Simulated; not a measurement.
# FeB: which moments are parallel?

FeB in the tetragonal space group I4₁/amd. Collinear spins, PBEsol. Arrows show the moments; their direction in space is only a way to draw them. Other atoms are drawn small. Thin lines mark a cell that repeats in the calculation.

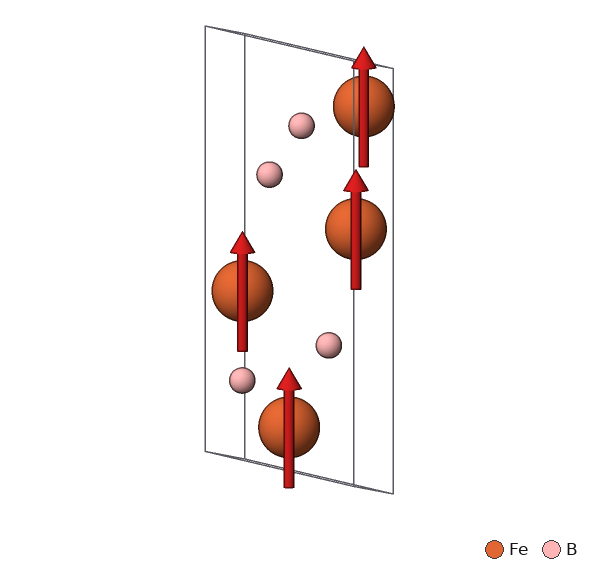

The Fe atoms carry 1.45 μB each, as the program attributes them to the atoms. All Fe moments point the same way: the order is ferromagnetic. Whether this order is the lowest in energy takes runs of other orders to tell.

The run (SCF, PBEsol, spin-polarised, FeB, 8 atoms, k-mesh 16×16×16, cutoff 420 eV) took 41 s on 4 threads of Arm Neoverse V2, shared host.
